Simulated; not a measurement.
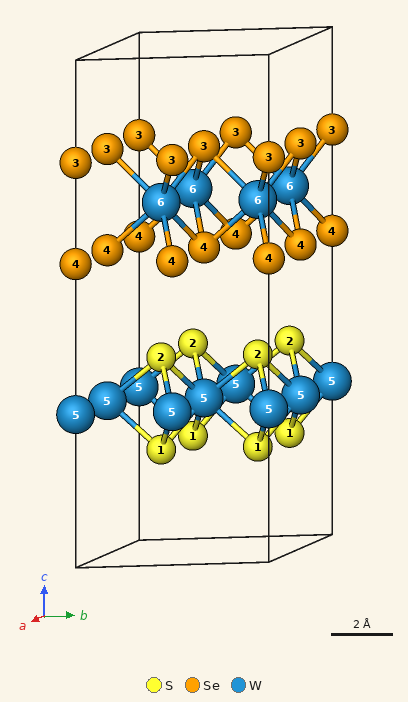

The structure as given in the input (ball-and-stick view of the 2 × 2 repeat of the cell, with the vacuum cut short, seen slightly off an axis; atoms are numbered from 1 in the order of the input). An atom can appear more than once, as a periodic image. Near neighbours in the periodic cell (some may lie outside the picture): S has 3 W at 2.43 Å; Se has 3 W at 2.52 Å; W has 6 S at 2.43 Å; W has 6 Se at 2.52 Å.

## Geometry relaxation, with input and output: WSeS (part 1 of 2)

WSeS (P3m1, 6 atoms in the cell), computed with DFT r2SCAN, scalar-relativistic, plane waves, PAW, spin-polarised.

The structure derives from a Materials Project entry. It belongs to a series of runs on one base structure; here: volume 35.382 Å³/atom. Figures and captions count atoms from 1; the log counts them from 0 in places.

What the program printed:
```
Engine: dft, aarch64-unknown-linux-gnu
Pseudopotentials: kind: paw
Pseudopotential: S, paw, valence charge 6, recommended cutoff 500 eV (meta_gga), S.paw
Pseudopotential: Se, paw, valence charge 16, recommended cutoff 500 eV (meta_gga), Se.paw
Pseudopotential: W, paw, valence charge 14, recommended cutoff 500 eV (meta_gga), W.paw
Functional definition: r2SCAN
  parameter k0 = 0.174
  parameter k1 = 0.065
  parameter a1 = 4.9479
  exchange = r2scan_x(k0 = k0, k1 = k1, a1 = a1)
  correlation = r2scan_c
Crystal: 6 atoms, lattice volume = 212.291 Å³
Basis set: ecut = 500 eV, 5359 PW (Γ), exchange–correlation on 96×96×720 points (64 copies of the dense FFT grid, shifted against one another)
Bands: 44, of which v1, the nominal top of the filled ones, is band 36 counted from 1 (35 counted from 0)
Symmetry: 6 space group operations
Space group: P3m1 (ITA 156), of the structure as read, at distance tolerance 6.0e-5 Å
Magnetic group: BNS 156.49 (UNI 1279), of the structure as read, at distance tolerance 6.0e-5 Å
k-points: 10 of 64 (time reversal used)
Non-local potential: S, projectors of the file, l = 0: 2, l = 1: 2, l = 2: 2
Non-local potential: Se, projectors of the file, l = 0: 2, l = 1: 2, l = 2: 3, l = 3: 1
Non-local potential: W, projectors of the file, l = 0: 3, l = 1: 2, l = 2: 2, l = 3: 1
PAW form: soft (Blöchl's): semilocal exchange-correlation on the pseudo side does not see the compensation charge
PAW frozen core: S, regenerated for the run's functional (the file was generated under x = pbe(κ = 0.804, μ = 0.2195149727645171), c = pbe(β = 0.06672455060314922))
PAW frozen core: Se, regenerated for the run's functional (the file was generated under x = pbe(κ = 0.804, μ = 0.2195149727645171), c = pbe(β = 0.06672455060314922))
PAW frozen core: W, regenerated for the run's functional (the file was generated under x = pbe(κ = 0.804, μ = 0.2195149727645171), c = pbe(β = 0.06672455060314922))
PAW one-centre angular grid: S, 302 points (default); XC on 160 Gauss nodes
PAW one-centre angular grid: Se, 590 points (default); XC on 160 Gauss nodes
PAW one-centre angular grid: W, 590 points (default); XC on 160 Gauss nodes
Starting moments: Σ|m| = 0.1 μB on 2 of 6 sites
Initial wavefunctions: pseudopotential atomic-orbital guess
Functional: x = r2scan, c = r2scan; τ floored in thin density (d = 2e-4 eV/Å³)
iter 1 solved again at ethr=2.90e-3 eV; its pass at ethr=3.10e-3 eV (dr2=2.09e0 eV) is discarded
SCF iter   1: F=—  HF=-33567.141512 eV  |F-HF|=—  |Δ(HF+E_count)|=         —  Δρ=1.52e-2 (↑1.52e-2 ↓1.50e-2)  dr2=2.18e0  dr2_τ=2.73e-2  dr2_m=4.88e-4  M=0.000 μB ∫|m|=0.056 μB  β_m=0.30  ethr=2.90e-3  ⟨swp⟩=2.0  Hψ=5179  notcnv=0
Mixer restart at iter 1: flushing history
preconditioner: auto → Resta (q_TF=auto, 2.278 Å⁻¹)  ε∞=3.7  [insulator: Δε(μ)=1.444 eV  Ē_g=9.223 eV  σ=0.050 eV  W_gap=1.00  n_scr=34 (ndim 8)  ℏωp=15.3 eV  f_vac=0.433  D(μ)=0.00/eV (n_scr^D=0)  ε∞_Penn≈3.7  vacuum switching on, ρ_ref=6.2e-3 e/Å³]
spin=Collinear: Resta preconditioning applied to the charge; magnetization (m = ρ↑ − ρ↓) channel mixes plain (no charge-response kernel on spin).
SCF iter   2: F=—  HF=-33566.957426 eV  |F-HF|=—  |Δ(HF+E_count)|=   1.84e-1  Δρ=1.04e-2 (↑1.04e-2 ↓1.03e-2)  dr2=9.19e-1  dr2_τ=9.66e-3  dr2_m=2.88e-4  M=0.000 μB ∫|m|=0.047 μB  β_m=0.30  ethr=2.90e-3  ⟨swp⟩=2.6  Hψ=1331  notcnv=0  κ⁻¹=1.0e0(r=1)
SCF iter   3: F=—  HF=-33566.851593 eV  |F-HF|=—  |Δ(HF+E_count)|=   1.06e-1  Δρ=4.66e-3 (↑4.64e-3 ↓4.66e-3)  dr2=1.97e-1  dr2_τ=1.27e-3  dr2_m=6.78e-5  M=0.000 μB ∫|m|=0.034 μB  β_m=0.30  ethr=1.28e-3  ⟨swp⟩=2.6  Hψ=1514  notcnv=0  defer=44  κ⁻¹=6.1e-2(r=2)
SCF iter   4: F=—  HF=-33566.901534 eV  |F-HF|=—  |Δ(HF+E_count)|=         —  Δρ=2.19e-3 (↑2.13e-3 ↓2.19e-3)  dr2=4.51e-2  dr2_τ=1.49e-4  dr2_m=4.33e-5  M=0.000 μB ∫|m|=0.015 μB  β_m=0.30  ethr=2.73e-4  ⟨swp⟩=2.2  Hψ=1254  notcnv=0  defer=44  κ⁻¹=6.1e-2(r=2)
SCF iter   5: F=—  HF=-33566.910981 eV  |F-HF|=—  |Δ(HF+E_count)|=   9.45e-3  Δρ=1.31e-3 (↑1.27e-3 ↓1.31e-3)  dr2=1.65e-2  dr2_τ=5.28e-5  dr2_m=2.11e-5  M=0.000 μB ∫|m|=0.012 μB  β_m=0.30  ethr=6.27e-5  ⟨swp⟩=2.0  Hψ=1129  notcnv=0  defer=44  κ⁻¹=7.2e-3(r=3)
SCF iter   6: F=—  HF=-33566.913976 eV  |F-HF|=—  |Δ(HF+E_count)|=   2.99e-3  Δρ=4.53e-4 (↑4.53e-4 ↓4.40e-4)  dr2=2.35e-3  dr2_τ=9.10e-6  dr2_m=3.83e-6  M=0.000 μB ∫|m|=0.007 μB  β_m=0.30  ethr=2.30e-5  ⟨swp⟩=2.1  Hψ=1306  notcnv=0  defer=44  κ⁻¹=7.4e-5(r=4)
SCF iter   7: F=—  HF=-33566.916524 eV  |F-HF|=—  |Δ(HF+E_count)|=   2.55e-3  Δρ=2.15e-4 (↑2.06e-4 ↓2.15e-4)  dr2=1.12e-3  dr2_τ=1.20e-5  dr2_m=7.37e-7  M=0.000 μB ∫|m|=0.003 μB  β_m=0.30  ethr=3.26e-6  ⟨swp⟩=2.8  Hψ=1733  notcnv=0  defer=44  κ⁻¹=3.9e-5(r=5)
SCF iter   8: F=—  HF=-33566.916662 eV  |F-HF|=—  |Δ(HF+E_count)|=   1.38e-4  Δρ=1.13e-4 (↑1.13e-4 ↓1.11e-4)  dr2=1.99e-4  dr2_τ=1.06e-6  dr2_m=2.27e-7  M=0.000 μB ∫|m|=0.002 μB  β_m=0.30  ethr=1.56e-6  ⟨swp⟩=2.0  Hψ=1166  notcnv=0  defer=44  κ⁻¹=6.5e-6(r=6)
SCF iter   9: F=—  HF=-33566.916765 eV  |F-HF|=—  |Δ(HF+E_count)|=   1.03e-4  Δρ=5.00e-5 (↑5.00e-5 ↓4.74e-5)  dr2=2.28e-5  dr2_τ=1.35e-7  dr2_m=4.92e-8  M=0.000 μB ∫|m|=0.001 μB  β_m=0.30  ethr=2.77e-7  ⟨swp⟩=2.0  Hψ=1592  notcnv=0  defer=44  κ⁻¹=3.6e-6(r=7)
SCF iter  10: F=—  HF=-33566.916802 eV  |F-HF|=—  |Δ(HF+E_count)|=   3.72e-5  Δρ=1.86e-5 (↑1.83e-5 ↓1.86e-5)  dr2=4.21e-6  dr2_τ=4.75e-8  dr2_m=5.95e-9  M=0.000 μB ∫|m|=0.000 μB  β_m=0.30  ethr=3.16e-8  ⟨swp⟩=2.3  Hψ=1262  notcnv=0  defer=44  κ⁻¹=1.6e-6(r=8)
SCF iter  11: F=—  HF=-33566.916810 eV  |F-HF|=—  |Δ(HF+E_count)|=   8.12e-6  Δρ=1.36e-5 (↑1.31e-5 ↓1.36e-5)  dr2=1.80e-6  dr2_τ=1.01e-8  dr2_m=1.01e-9  M=0.000 μB ∫|m|=0.000 μB  β_m=0.30  ethr=5.85e-9  ⟨swp⟩=2.0  Hψ=1541  notcnv=0  defer=44  κ⁻¹=2.7e-7(r=8)
SCF iter  12: F=—  HF=-33566.916815 eV  |F-HF|=—  |Δ(HF+E_count)|=   4.60e-6  Δρ=4.79e-6 (↑4.74e-6 ↓4.79e-6)  dr2=2.44e-7  dr2_τ=4.50e-9  dr2_m=5.42e-11  M=0.000 μB ∫|m|=0.000 μB  β_m=0.30  ethr=2.50e-9  ⟨swp⟩=3.1  Hψ=1910  notcnv=0  defer=44  κ⁻¹=6.2e-6(r=8)
SCF iter  13: F=—  HF=-33566.916815 eV  |F-HF|=—  |Δ(HF+E_count)|=   2.31e-7  Δρ=3.05e-6 (↑3.05e-6 ↓3.03e-6)  dr2=7.13e-8  dr2_τ=1.07e-9  dr2_m=5.32e-11  M=0.000 μB ∫|m|=0.000 μB  β_m=0.30  ethr=3.38e-10  ⟨swp⟩=2.1  Hψ=1245  notcnv=0  defer=44  κ⁻¹=1.1e-6(r=8)
SCF iter  14: F=—  HF=-33566.916815 eV  |F-HF|=—  |Δ(HF+E_count)|=   1.08e-7  Δρ=1.46e-6 (↑1.41e-6 ↓1.46e-6)  dr2=1.47e-8  dr2_τ=3.63e-10  dr2_m=5.60e-11  M=0.000 μB ∫|m|=0.000 μB  β_m=0.30  ethr=9.91e-11  ⟨swp⟩=2.4  Hψ=1652  notcnv=0  defer=44  κ⁻¹=9.2e-7(r=8)
SCF iter  15: F=-33566.916815 eV  HF=-33566.916815 eV  |F-HF|=4.95e-10  |Δ(HF+E_count)|=   6.44e-8  Δρ=7.58e-7 (↑6.88e-7 ↓7.58e-7)  dr2=6.22e-9  dr2_τ=3.96e-11  dr2_m=8.80e-12  M=0.000 μB ∫|m|=0.000 μB  ethr=2.04e-11  ⟨swp⟩=10.8  Hψ=3819  notcnv=0
WARN: the starting moments were not kept: the SCF closed with an absolute magnetisation of 1.1e-5 μB, where they sum to 0.1 μB in size (2 sites). That is at most 0.1 of that sum. Measured as dr2_m measures the in/out step, that magnetisation stands 6.8e-12 eV from none, at or under the dr2_threshold of 1.0e-7 eV: it is no larger than a step whose dr2_m would equal this threshold. The system may hold no moment; this SCF shows only that its start led to no more than that. To try another start: raise the starting moments (crystal.atoms[].spin, magnetization.per_species, magnetization.initial_magnetization, or on a non-collinear deck that types none of these the spinor_matrix: blocks that start its atoms; where the total moment is fixed, keep their sum and leave initial_magnetization as it is; typed ones take the place of any that the run laid by itself, positive ones on a crystal's lanthanoids without a Hubbard term where scf.initial_density.shell_occupations: [] is typed) or, if the notice of its spin-set hold's release reads "site moments contracting" or "site moments show no strong build", lengthen the hold (scf.mixing.spin_hold: { on: { confirm: 4 } }). Each may lead to a state that holds a moment. A second SCF, from the converged charge density, with the starting moments and any scf.initial_density.shell_occupations laid on it anew, would have followed, and was not run: the deck does not ask for one (magnetization.retry_lost_moments is false, the default). To let it run, set magnetization.retry_lost_moments: true and run the deck again, where that key's refused combinations let it; where memory then withholds it, that run's warning says so.
SCF 1 converged in 15 iterations: F = -33566.916815 eV  dr2 = 6.22e-9
  greatest PAW one-centre occupation: 1.000 electrons in one spin orbital (limit 2), on the Se atom at site 2 (counted from 0), in its partial waves of l = 2
relax step   1: F+E_penalty+E_count = -33566.91681545 eV  Δ(F+E_penalty+E_count) = +0.000e0 eV  max|allowed force component| = 7.033e-2 eV/Å  Δτ_max = 0.0000 Å  P = -0.326 GPa  Ω = 212.291 Å³  fix = [volume]  reactions: volume -0.326 GPa  (15 SCF iters, dr2 threshold 1.00e-7 eV, accepted)
Basis set: ecut = 500 eV, 5347 PW (Γ), exchange–correlation on 96×96×720 points (64 copies of the dense FFT grid, shifted against one another)
Initial density: handed on by an earlier stage of this run
Starting moments: Σ|m| = 0.1 μB on 2 of 6 sites; this step starts from the density that it was given
Initial wavefunctions: those handed on with the density
iter 1 solved again at ethr=7.04e-7 eV; its pass at ethr=3.10e-3 eV (dr2=5.07e-4 eV) is discarded
SCF iter   1: F=—  HF=-33566.910277 eV  |F-HF|=—  |Δ(HF+E_count)|=         —  Δρ=3.31e-4 (↑3.30e-4 ↓3.31e-4)  dr2=5.21e-4  dr2_τ=3.79e-3  dr2_m=1.92e-7  M=0.000 μB ∫|m|=0.000 μB  β_m=0.30  ethr=7.04e-7  ⟨swp⟩=3.5  Hψ=4556  notcnv=0
preconditioner: auto → Resta (q_TF=auto, 2.278 Å⁻¹)  ε∞=3.9  [insulator: Δε(μ)=1.333 eV  Ē_g=8.975 eV  σ=0.050 eV  W_gap=1.00  n_scr=34 (ndim 8)  ℏωp=15.3 eV  f_vac=0.446  D(μ)=0.00/eV (n_scr^D=0)  ε∞_Penn≈3.9  vacuum switching on, ρ_ref=5.8e-3 e/Å³]
spin=Collinear: Resta preconditioning applied to the charge; magnetization (m = ρ↑ − ρ↓) channel mixes plain (no charge-response kernel on spin).
SCF iter   2: F=—  HF=-33566.916802 eV  |F-HF|=—  |Δ(HF+E_count)|=   6.52e-3  Δρ=2.66e-4 (↑2.66e-4 ↓2.65e-4)  dr2=3.49e-4  dr2_τ=4.09e-6  dr2_m=1.07e-7  M=0.000 μB ∫|m|=0.000 μB  β_m=0.30  ethr=7.04e-7  ⟨swp⟩=3.0  Hψ=2010  notcnv=0  κ⁻¹=1.0e0(r=1)
SCF iter   3: F=—  HF=-33566.916925 eV  |F-HF|=—  |Δ(HF+E_count)|=   1.23e-4  Δρ=1.95e-4 (↑1.95e-4 ↓1.94e-4)  dr2=1.80e-4  dr2_τ=2.61e-6  dr2_m=5.79e-8  M=0.000 μB ∫|m|=0.000 μB  β_m=0.30  ethr=4.84e-7  ⟨swp⟩=1.1  Hψ=882  notcnv=0  κ⁻¹=1.5e-2(r=2)
SCF iter   4: F=—  HF=-33566.917117 eV  |F-HF|=—  |Δ(HF+E_count)|=   1.92e-4  Δρ=1.03e-4 (↑1.03e-4 ↓1.03e-4)  dr2=8.01e-5  dr2_τ=7.28e-7  dr2_m=1.49e-8  M=0.000 μB ∫|m|=0.000 μB  β_m=0.30  ethr=2.50e-7  ⟨swp⟩=2.6  Hψ=1250  notcnv=0  κ⁻¹=2.0e-3(r=3)
SCF iter   5: F=—  HF=-33566.917227 eV  |F-HF|=—  |Δ(HF+E_count)|=   1.10e-4  Δρ=4.85e-5 (↑4.85e-5 ↓4.84e-5)  dr2=3.29e-5  dr2_τ=1.09e-7  dr2_m=1.55e-9  M=0.000 μB ∫|m|=0.000 μB  β_m=0.30  ethr=1.11e-7  ⟨swp⟩=2.0  Hψ=1144  notcnv=0  κ⁻¹=5.1e-4(r=4)
SCF iter   6: F=—  HF=-33566.917251 eV  |F-HF|=—  |Δ(HF+E_count)|=   2.36e-5  Δρ=1.34e-5 (↑1.34e-5 ↓1.34e-5)  dr2=1.37e-6  dr2_τ=3.03e-8  dr2_m=8.02e-11  M=0.000 μB ∫|m|=0.000 μB  β_m=0.30  ethr=4.57e-8  ⟨swp⟩=2.9  Hψ=1349  notcnv=0  κ⁻¹=9.9e-5(r=5)
SCF iter   7: F=—  HF=-33566.917251 eV  |F-HF|=—  |Δ(HF+E_count)|=   4.07e-7  Δρ=9.13e-6 (↑9.13e-6 ↓9.12e-6)  dr2=5.45e-7  dr2_τ=9.16e-9  dr2_m=1.95e-11  M=0.000 μB ∫|m|=0.000 μB  β_m=0.30  ethr=1.90e-9  ⟨swp⟩=2.0  Hψ=1208  notcnv=0  κ⁻¹=2.7e-5(r=6)
SCF iter   8: F=—  HF=-33566.917252 eV  |F-HF|=—  |Δ(HF+E_count)|=   1.17e-6  Δρ=2.44e-6 (↑2.44e-6 ↓2.44e-6)  dr2=7.83e-8  dr2_τ=7.59e-10  dr2_m=1.47e-12  M=0.000 μB ∫|m|=0.000 μB  β_m=0.30  ethr=7.57e-10  ⟨swp⟩=2.0  Hψ=1600  notcnv=0  κ⁻¹=2.9e-6(r=7)
SCF iter   9: F=-33566.917252 eV  HF=-33566.917252 eV  |F-HF|=9.86e-8  |Δ(HF+E_count)|=   2.43e-7  Δρ=2.99e-6 (↑2.98e-6 ↓2.99e-6)  dr2=1.81e-7  dr2_τ=1.36e-9  dr2_m=8.60e-13  M=0.000 μB ∫|m|=0.000 μB  ethr=1.09e-10  ⟨swp⟩=3.1  Hψ=3665  notcnv=0
the starting moments were not kept: the SCF closed with an absolute magnetisation of 2.1e-6 μB, where they sum to 0.1 μB in size (2 sites). That is at most 0.1 of that sum. Measured as dr2_m measures the in/out step, that magnetisation stands 2.9e-13 eV from none, at or under the dr2_threshold of 3.1e-7 eV: it is no larger than a step whose dr2_m would equal this threshold.
SCF 2 converged in 9 iterations: F = -33566.917252 eV  dr2 = 1.81e-7
relax step   2: F+E_penalty+E_count = -33566.91725224 eV  Δ(F+E_penalty+E_count) = -4.368e-4 eV  max|allowed force component| = 8.115e-2 eV/Å  Δτ_max = 0.0178 Å  P = +0.138 GPa  Ω = 212.291 Å³  energy of the carried Pulay correction = -4.539e-18 eV  fix = [volume]  reactions: volume +0.138 GPa  (9 SCF iters, dr2 threshold 3.09e-7 eV, accepted)
iter 1 solved again at ethr=3.79e-7 eV; its pass at ethr=3.10e-3 eV (dr2=2.73e-4 eV) is discarded
SCF iter   1: F=—  HF=-33566.913979 eV  |F-HF|=—  |Δ(HF+E_count)|=         —  Δρ=2.33e-4 (↑2.32e-4 ↓2.33e-4)  dr2=2.29e-4  dr2_τ=2.83e-3  dr2_m=1.51e-7  M=0.000 μB ∫|m|=0.000 μB  β_m=0.30  ethr=3.79e-7  ⟨swp⟩=3.0  Hψ=4274  notcnv=0
preconditioner: auto → Resta (q_TF=auto, 2.278 Å⁻¹)  ε∞=3.9  [insulator: Δε(μ)=1.346 eV  Ē_g=8.964 eV  σ=0.050 eV  W_gap=1.00  n_scr=34 (ndim 8)  ℏωp=15.3 eV  f_vac=0.446  D(μ)=0.00/eV (n_scr^D=0)  ε∞_Penn≈3.9  vacuum switching on, ρ_ref=5.8e-3 e/Å³]
spin=Collinear: Resta preconditioning applied to the charge; magnetization (m = ρ↑ − ρ↓) channel mixes plain (no charge-response kernel on spin).
SCF iter   2: F=—  HF=-33566.917569 eV  |F-HF|=—  |Δ(HF+E_count)|=   3.59e-3  Δρ=1.96e-4 (↑1.96e-4 ↓1.95e-4)  dr2=1.89e-4  dr2_τ=2.29e-6  dr2_m=8.38e-8  M=0.000 μB ∫|m|=0.000 μB  β_m=0.30  ethr=3.19e-7  ⟨swp⟩=2.5  Hψ=1630  notcnv=0  κ⁻¹=1.0e0(r=1)
SCF iter   3: F=—  HF=-33566.917599 eV  |F-HF|=—  |Δ(HF+E_count)|=   2.98e-5  Δρ=1.43e-4 (↑1.43e-4 ↓1.43e-4)  dr2=8.81e-5  dr2_τ=1.71e-6  dr2_m=4.64e-8  M=0.000 μB ∫|m|=0.000 μB  β_m=0.30  ethr=2.62e-7  ⟨swp⟩=1.1  Hψ=882  notcnv=0  κ⁻¹=1.1e-2(r=2)
SCF iter   4: F=—  HF=-33566.917645 eV  |F-HF|=—  |Δ(HF+E_count)|=   4.57e-5  Δρ=6.72e-5 (↑6.71e-5 ↓6.72e-5)  dr2=2.23e-5  dr2_τ=4.18e-7  dr2_m=9.43e-9  M=0.000 μB ∫|m|=0.000 μB  β_m=0.30  ethr=1.22e-7  ⟨swp⟩=2.5  Hψ=1296  notcnv=0  κ⁻¹=2.0e-3(r=3)
SCF iter   5: F=—  HF=-33566.917667 eV  |F-HF|=—  |Δ(HF+E_count)|=   2.24e-5  Δρ=2.41e-5 (↑2.39e-5 ↓2.41e-5)  dr2=6.89e-6  dr2_τ=3.74e-8  dr2_m=8.13e-10  M=0.000 μB ∫|m|=0.000 μB  β_m=0.30  ethr=3.10e-8  ⟨swp⟩=2.3  Hψ=1259  notcnv=0  κ⁻¹=2.3e-4(r=4)
SCF iter   6: F=—  HF=-33566.917671 eV  |F-HF|=—  |Δ(HF+E_count)|=   4.30e-6  Δρ=5.92e-6 (↑5.92e-6 ↓5.86e-6)  dr2=3.34e-7  dr2_τ=4.61e-9  dr2_m=5.74e-11  M=0.000 μB ∫|m|=0.000 μB  β_m=0.30  ethr=9.57e-9  ⟨swp⟩=2.9  Hψ=1319  notcnv=0  κ⁻¹=3.9e-5(r=5)
SCF iter   7: F=—  HF=-33566.917671 eV  |F-HF|=—  |Δ(HF+E_count)|=   7.69e-8  Δρ=3.92e-6 (↑3.92e-6 ↓3.89e-6)  dr2=9.84e-8  dr2_τ=1.50e-9  dr2_m=3.81e-11  M=0.000 μB ∫|m|=0.000 μB  β_m=0.30  ethr=4.65e-10  ⟨swp⟩=3.0  Hψ=1499  notcnv=0  κ⁻¹=8.4e-6(r=6)
SCF iter   8: F=-33566.917671 eV  HF=-33566.917672 eV  |F-HF|=1.48e-7  |Δ(HF+E_count)|=   1.93e-7  Δρ=2.87e-6 (↑2.87e-6 ↓2.85e-6)  dr2=1.86e-7  dr2_τ=1.66e-9  dr2_m=4.07e-12  M=0.000 μB ∫|m|=0.000 μB  ethr=1.37e-10  ⟨swp⟩=3.5  Hψ=3342  notcnv=0
the starting moments were not kept: the SCF closed with an absolute magnetisation of 2.5e-6 μB, where they sum to 0.1 μB in size (2 sites). That is at most 0.1 of that sum. Measured as dr2_m measures the in/out step, that magnetisation stands 3.3e-13 eV from none, at or under the dr2_threshold of 4.1e-7 eV: it is no larger than a step whose dr2_m would equal this threshold.
SCF 3 converged in 8 iterations: F = -33566.917671 eV  dr2 = 1.86e-7
```

The r2SCAN fixed-volume relaxation behind this (6 atoms in its input) needed 55 s of wall time on 4 threads of Arm Neoverse V2, with a peak memory of 1.1 GiB. Command: `dft run input.yaml --threads 4 --pin off --max-ram 7168MiB --backend cpu --events-out ev --progress --plain --runs-dir out`. The host was shared, so the time is rough. The program was a development build.
